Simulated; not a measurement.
# C₂H₃ClOSi: a spread of methods and bases, part 2 of 2

Gaussian basis; the settings change from run to run. The steps go on from the part before.

**7. SPW92/aug-cc-pVDZ**

Set apart from the defaults: atoms shaken by 0.08 Å.

in.yaml reads:

```yaml
crystal:
  periodic: [false, false, false]
  atoms:
    - {symbol: Cl, position_ang: [-0.722232, 1.235290, 2.275484]}
    - {symbol: C, position_ang: [-0.238650, 0.468679, 0.761386]}
    - {symbol: C, position_ang: [0.974021, -0.213079, 0.450303]}
    - {symbol: O, position_ang: [1.033865, -0.681524, -0.911119]}
    - {symbol: Si, position_ang: [-0.486946, -0.091111, -0.903056]}
    - {symbol: H, position_ang: [1.807432, -0.577128, 1.125529]}
    - {symbol: H, position_ang: [-1.519485, -1.194469, -1.059965]}
    - {symbol: H, position_ang: [-0.582965, 0.782813, -1.922921]}
basis:
  gaussian: {orbitals: aug-cc-pVDZ}
hamiltonian: {xc: {name: SPW92}}
output: {forces: true}
```

Run with:

```
dft run in.yaml --threads 2 --pin off --events-out ev --progress --plain --max-ram 4352MiB
```

The log of the run:

```text
Functional definition: SPW92
  name "SPW92"
  cite "Dirac, Proc. Camb. Phil. Soc. 26, 376 (1930) doi:10.1017/S0305004100016108"
  cite "Slater, Phys. Rev. 81, 385 (1951) doi:10.1103/PhysRev.81.385"
  cite "Perdew & Wang, Phys. Rev. B 45, 13244 (1992) doi:10.1103/PhysRevB.45.13244"
  exchange = slater_x
  correlation = pw_c
1467 factors; their error is unknown
mean field evaluation 1: about -24449.1083 eV, gradient 7.4e1 eV
mean field evaluation 2: about -24342.9112 eV, gradient 1.9e2 eV
mean field evaluation 4: about -24457.7776 eV, gradient 4.8e1 eV
mean field evaluation 8: about -24462.5325 eV, gradient 1.7e-1 eV
mean field evaluation 16: about -24462.4697 eV, gradient 5.6e-4 eV
mean field -24462.46965974 eV, -898.9791787381 hartree, gradient 3.3e-5 eV, S^2 0.000000; 0 other end points of the search recorded, 0 dependent functions left out
the calculation of the forces begins
reference -24462.46974096 eV, -898.9791817226 hartree; 27, 27 occupied and 123, 123 virtual orbitals, 1467 factors
Total energy: -24462.46974096 eV, -898.9791817226 hartree
Atom 0 at    -0.722232     1.235290     2.275484 Å, force     0.486498    -0.874950    -1.451425 eV/Å
Atom 1 at    -0.238650     0.468679     0.761386 Å, force     2.795675    -0.654281     0.846509 eV/Å
Atom 2 at     0.974021    -0.213079     0.450303 Å, force     0.226376     0.078784     1.893646 eV/Å
Atom 3 at     1.033865    -0.681524    -0.911119 Å, force     1.971312    -0.197441     2.427762 eV/Å
Atom 4 at    -0.486946    -0.091111    -0.903056 Å, force    -4.766579    -1.512485    -0.373996 eV/Å
Atom 5 at     1.807432    -0.577128     1.125529 Å, force    -0.446229     0.497777    -0.537578 eV/Å
Atom 6 at    -1.519485    -1.194469    -1.059965 Å, force     0.174564     0.093490     0.041079 eV/Å
Atom 7 at    -0.582965     0.782813    -1.922921 Å, force    -0.441617     2.569106    -2.845997 eV/Å
Dipole moment:    -0.007056    -0.028419     0.002284 e Å
```

Wall time 2.4 s (2 threads of Arm Neoverse V1, shared host).

Largest force 5.015 eV/Å, dipole 0.14 D.

**8. revPBE0/6-31++G****

Options: charge -1, multiplicity 2, D3(BJ) dispersion, the search for lower states set to light.

in.yaml reads:

```yaml
crystal:
  periodic: [false, false, false]
  atoms:
    - {symbol: Cl, position_ang: [-0.669561, 1.208132, 2.209337]}
    - {symbol: C, position_ang: [-0.162781, 0.404857, 0.803213]}
    - {symbol: C, position_ang: [1.002602, -0.207336, 0.538880]}
    - {symbol: O, position_ang: [0.970110, -0.726459, -0.743401]}
    - {symbol: Si, position_ang: [-0.616112, -0.110514, -0.905880]}
    - {symbol: H, position_ang: [1.907378, -0.355397, 1.120350]}
    - {symbol: H, position_ang: [-1.620184, -1.180306, -1.104722]}
    - {symbol: H, position_ang: [-0.719352, 0.909922, -1.973678]}
basis:
  gaussian: {orbitals: "6-31++G**"}
total_charge: -1
magnetization: {spin_polarized: true, initial_magnetization: 1}
hamiltonian: {xc: {name: revPBE0}, dispersion: d3bj}
scf: {lower_state_search: light}
```

The command is unchanged.

The log of the run:

```text
Functional definition: revPBE0
  name "revPBE0"
  cite "Zhang & Yang, Phys. Rev. Lett. 80, 890 (1998) doi:10.1103/PhysRevLett.80.890"
  cite "Adamo & Barone, J. Chem. Phys. 110, 6158 (1999) doi:10.1063/1.478522"
  cite "Perdew, Burke & Ernzerhof, Phys. Rev. Lett. 77, 3865 (1996) doi:10.1103/PhysRevLett.77.3865"
  parameter a = 0.25
  parameter kappa = 1.245
  parameter beta = 0.06672455060314922
  exchange = (1 - a)*pbe_x(kappa = kappa, mu = beta*pi^2/3) + a*exact_x
  correlation = pbe_c(beta = beta)
1061 factors; integrals over basis functions are off by at most 9.1e-4 eV
mean field evaluation 1: about -24556.5411 eV, gradient 3.2e1 eV
mean field evaluation 2: about -24527.7704 eV, gradient 6.8e1 eV
mean field evaluation 4: about -24561.5542 eV, gradient 3.2e0 eV
mean field evaluation 8: about -24561.8798 eV, gradient 1.1e0 eV
mean field evaluation 16: about -24562.1112 eV, gradient 1.6e0 eV
mean field evaluation 32: about -24562.5116 eV, gradient 2.0e-5 eV
mean field evaluation 64: about -24561.8938 eV, gradient 4.7e-2 eV
mean field -24562.51159102 eV, -902.6556519016 hartree, gradient 6.8e-6 eV, S^2 0.751382; 10 other end points of the search recorded, 0 dependent functions left out
reference -24562.51163731 eV, -902.6556536028 hartree; 28, 27 occupied and 93, 94 virtual orbitals, 1061 factors
Total energy: -24562.93137835 eV, -902.6710788014 hartree
```

Run time: 37 s. Hardware: 2 threads of Arm Neoverse V1, shared host; peak memory 0.52 GiB.

⟨S²⟩ 0.751.

**9. B3LYP5/6-31G***

This run has unrestricted orbitals, high accuracy.

in.yaml: that of step 8 with these lines changed.

```diff
@@ -12,6 +12,6 @@
 basis:
-  gaussian: {orbitals: "6-31++G**"}
-total_charge: -1
-magnetization: {spin_polarized: true, initial_magnetization: 1}
-hamiltonian: {xc: {name: revPBE0}, dispersion: d3bj}
-scf: {lower_state_search: light}
+  gaussian: {orbitals: "6-31G*"}
+magnetization: {spin_polarized: true, initial_magnetization: 0}
+hamiltonian: {xc: {name: B3LYP5}}
+accuracy: high
+output: {forces: true}
```

Launched as before.

The log of the run:

```text
Functional definition: B3LYP5
  name "B3LYP5"
  cite "Stephens, Devlin, Chabalowski & Frisch, J. Phys. Chem. 98, 11623 (1994) doi:10.1021/j100096a001"
  cite "Becke, Phys. Rev. A 38, 3098 (1988) doi:10.1103/PhysRevA.38.3098"
  cite "Lee, Yang & Parr, Phys. Rev. B 37, 785 (1988) doi:10.1103/PhysRevB.37.785"
  cite "Vosko, Wilk & Nusair, Can. J. Phys. 58, 1200 (1980) doi:10.1139/p80-159"
  parameter a0 = 0.2
  parameter ax = 0.72
  parameter ac = 0.81
  exchange = (1 - a0 - ax)*slater_x + ax*b88_x + a0*exact_x
  correlation = (1 - ac)*vwn5_c + ac*lyp_c
1960 factors; integrals over basis functions are off by at most 3.9e-9 eV
mean field evaluation 1: about -24558.7714 eV, gradient 3.4e1 eV
mean field evaluation 2: about -24552.3463 eV, gradient 5.2e1 eV
mean field evaluation 4: about -24563.2590 eV, gradient 4.4e0 eV
mean field evaluation 8: about -24563.4653 eV, gradient 3.5e-1 eV
mean field evaluation 16: about -24563.4659 eV, gradient 1.8e-5 eV
mean field -24563.46588224 eV, -902.6907214572 hartree, gradient 2.4e-8 eV, S^2 0.000000; 0 other end points of the search recorded, 0 dependent functions left out
the calculation of the forces begins
reference -24563.46592174 eV, -902.6907229087 hartree; 27, 27 occupied and 62, 62 virtual orbitals, 1960 factors
Total energy: -24563.46592174 eV, -902.6907229087 hartree
Atom 0 at    -0.669561     1.208132     2.209337 Å, force    -0.250450     0.376396     0.645898 eV/Å
Atom 1 at    -0.162781     0.404857     0.803213 Å, force    -0.037350    -0.115421    -0.314928 eV/Å
Atom 2 at     1.002602    -0.207336     0.538880 Å, force     0.377848     0.005054     0.401713 eV/Å
Atom 3 at     0.970110    -0.726459    -0.743401 Å, force     0.505104    -0.365399    -0.353294 eV/Å
Atom 4 at    -0.616112    -0.110514    -0.905880 Å, force    -0.608801     0.118392    -0.348327 eV/Å
Atom 5 at     1.907378    -0.355397     1.120350 Å, force     0.097470    -0.027922     0.034125 eV/Å
Atom 6 at    -1.620184    -1.180306    -1.104722 Å, force    -0.050768    -0.016379    -0.023760 eV/Å
Atom 7 at    -0.719352     0.909922    -1.973678 Å, force    -0.033053     0.025279    -0.041427 eV/Å
Dipole moment:    -0.085793    -0.023781    -0.145892 e Å
```

Run time: 11 s. Hardware: 2 threads of Arm Neoverse V1, shared host.

Largest force 0.788 eV/Å, dipole 0.82 D, ⟨S²⟩ 0.000.

**10. B97/6-31G***

in.yaml: that of step 9 with these lines changed.

```diff
@@ -13,5 +13,3 @@
   gaussian: {orbitals: "6-31G*"}
-magnetization: {spin_polarized: true, initial_magnetization: 0}
-hamiltonian: {xc: {name: B3LYP5}}
-accuracy: high
+hamiltonian: {xc: {name: B97}}
 output: {forces: true}
```

The command is unchanged.

The log of the run:

```text
Functional definition: B97
  name "B97"
  cite "Becke, J. Chem. Phys. 107, 8554 (1997) doi:10.1063/1.475007"
  parameter cx = 0.1943
  parameter cx0 = 0.8094
  parameter cx1 = 0.5073
  parameter cx2 = 0.7481
  parameter css0 = 0.1737
  parameter css1 = 2.3487
  parameter css2 = -2.4868
  parameter cos0 = 0.9454
  parameter cos1 = 0.7471
  parameter cos2 = -4.5961
  exchange = spin_sum(e_x_unif_s*poly(b97_u_x, cx0, cx1, cx2)) + cx*exact_x
  correlation = spin_sum(e_c_pw_same_spin*poly(b97_u_same, css0, css1, css2))
      + integral(e_c_pw_opposite_spin*poly(b97_u_opposite, cos0, cos1, cos2))
842 factors; integrals over basis functions are off by at most 8.6e-4 eV
mean field evaluation 1: about -24559.7026 eV, gradient 4.5e1 eV
mean field evaluation 2: about -24554.1160 eV, gradient 6.9e1 eV
mean field evaluation 4: about -24563.8070 eV, gradient 5.8e0 eV
mean field evaluation 8: about -24564.0571 eV, gradient 4.0e-1 eV
mean field evaluation 16: about -24564.0575 eV, gradient 2.5e-5 eV
mean field -24564.05749990 eV, -902.7124630052 hartree, gradient 2.5e-5 eV, S^2 0.000000; 0 other end points of the search recorded, 0 dependent functions left out
the calculation of the forces begins
reference -24564.05752000 eV, -902.7124637437 hartree; 27, 27 occupied and 62, 62 virtual orbitals, 842 factors
Total energy: -24564.05752000 eV, -902.7124637437 hartree
Atom 0 at    -0.669561     1.208132     2.209337 Å, force    -0.270072     0.404364     0.692810 eV/Å
Atom 1 at    -0.162781     0.404857     0.803213 Å, force    -0.236372    -0.014994    -0.279713 eV/Å
Atom 2 at     1.002602    -0.207336     0.538880 Å, force     0.480748    -0.098339     0.259755 eV/Å
Atom 3 at     0.970110    -0.726459    -0.743401 Å, force     0.586670    -0.397407    -0.345759 eV/Å
Atom 4 at    -0.616112    -0.110514    -0.905880 Å, force    -0.618173     0.138107    -0.310581 eV/Å
Atom 5 at     1.907378    -0.355397     1.120350 Å, force     0.144150    -0.038624     0.056757 eV/Å
Atom 6 at    -1.620184    -1.180306    -1.104722 Å, force    -0.056372    -0.026750    -0.023908 eV/Å
Atom 7 at    -0.719352     0.909922    -1.973678 Å, force    -0.030580     0.033644    -0.049361 eV/Å
Dipole moment:    -0.076724    -0.029476    -0.150193 e Å
```

Wall time 5 s (2 threads of Arm Neoverse V1, shared host).

Largest force 0.846 eV/Å, dipole 0.82 D.

**11. The runs in one table**

```csv
level,charge,multiplicity,geometry,functions,energy (eV),time
wB97X/def2-SVPD,0,1,relaxed,138,-24558.862,10 s
BHLYP/def2-mTZVPP,0,1,relaxed,131,-24568.994,2.5 s
HSE06/x2c-TZVPPall,0,3,relaxed,219,-24612.789,15 s
rPW86-PBE/def2-TZVP,0,1,relaxed,185,-24598.752,12 s
B97M-V/x2c-TZVPPall,0,1,shaken,219,-24621.713,17 s
SPW92/aug-cc-pVDZ,0,1,shaken,150,-24462.470,2.4 s
revPBE0/6-31++G**,-1,2,relaxed,121,-24562.931,37 s
B3LYP5/6-31G*,0,1,relaxed,89,-24563.466,11 s
B97/6-31G*,0,1,relaxed,89,-24564.058,5 s
```

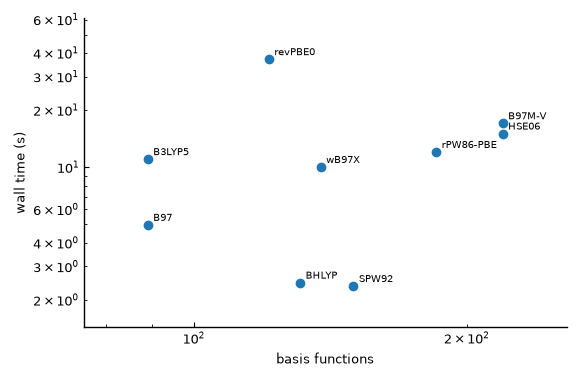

Wall time against the number of basis functions (shared host).

**12. Summary of results**

This closing draws on all 2 parts.

| quantity | value |
| --- | --- |
| runs | 9 |
| quickest | SPW92/aug-cc-pVDZ, 2.4 s |
| slowest | revPBE0/6-31++G**, 37 s |
| spread of total energies, same state and geometry | 39.9 eV |
| dipole, same state and geometry | 0.82 to 0.82 D |

What this shows: revPBE0/6-31++G** took 16 times as long as SPW92/aug-cc-pVDZ. The jobs differ in tasks and options as well as level. The totals spread over 40 eV; they can't be compared across methods or bases. At the PBE0-D4/def2-TZVP geometry and in the same state, runs without warnings or point charges leave forces up to 0.93 eV/Å (wB97X/def2-SVPD), against 9.5 eV/Å where the atoms were moved. At that geometry and state the dipole changes by 0 % between the lowest and highest value.
